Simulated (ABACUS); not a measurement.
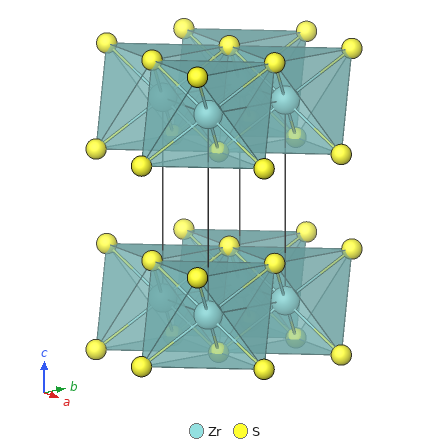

System: ZrS₂, space group P-3m1 (No. 164). The picture shows the conventional cell.

The given structure:
```cif
data_structure
_symmetry_space_group_name_H-M 'P 1'
_symmetry_Int_Tables_number 1
_cell_length_a 3.6914
_cell_length_b 3.6914
_cell_length_c 6.0411
_cell_angle_alpha 90.000
_cell_angle_beta 90.000
_cell_angle_gamma 120.000
_cell_volume 71.29
loop_
_atom_site_label
_atom_site_type_symbol
_atom_site_fract_x
_atom_site_fract_y
_atom_site_fract_z
_atom_site_occupancy
Zr1 Zr 0.00000 0.00000 0.00000 1
S1 S 0.33333 0.66667 0.23791 1
S2 S 0.66667 0.33333 0.76209 1
```

Computed with ABACUS 3.10.1: DFT in plane waves or numerical atomic orbitals with pseudopotentials, no spin polarisation; energies at scaled volumes of the given cell, shape and fractions fixed, counted from the fit's minimum, third-order Birch-Murnaghan fit. Level: LDA.

k mesh 6×6×4; occupations Fermi–Dirac; smearing width 0.05 eV; potentials PseudoDojo NC SR 0.4.1 LDA stringent; wave cutoff 966 eV; density cutoff 3864 eV; program settings basis pw.

What does the calculation give for the energy against volume? The volume takes the values 22.34, 23.29, 24.24, 25.19 Å³/atom.

A third-order Birch–Murnaghan fit gives V0 = 22.63 Å³/atom, B0 = 99.3 GPa and B′ = 4.1. The energy rises from 1.20 meV/atom at volume 22.34 Å³/atom to 74.73 meV/atom at 25.19 Å³/atom.

```
volume (Å³/atom)  energy (meV/atom)
           22.34               1.20
           23.29               5.65
           24.24              31.53
           25.19              74.73
```

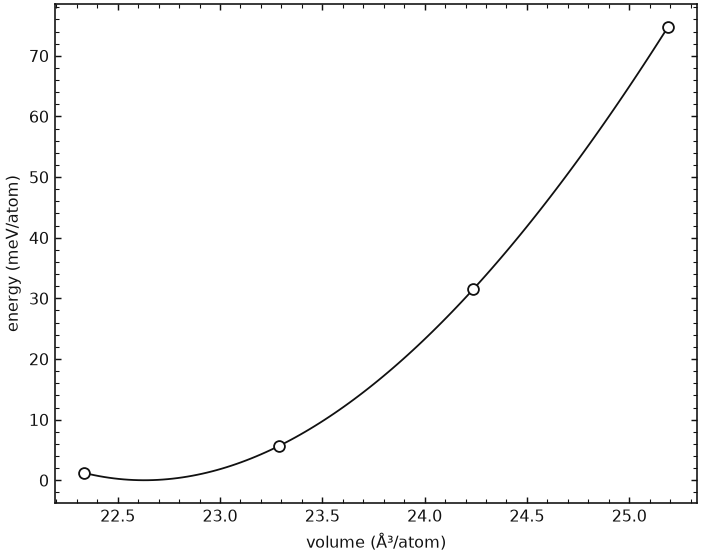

Note: shape and atomic fractions are frozen while scaling, which makes layered, chain and framework solids too stiff.

Run times: 5 timed runs behind this (LDA equation of state; inputs of 3 atoms) took 3.7 to 43 s of wall time each (median 13 s), on 4 MPI ranks of AMD EPYC 9R45 (Zen 5). Launch command: `OMP_NUM_THREADS=1 mpirun -np 4 abacus > log`. The hosts were shared with other jobs, which can slow a run.
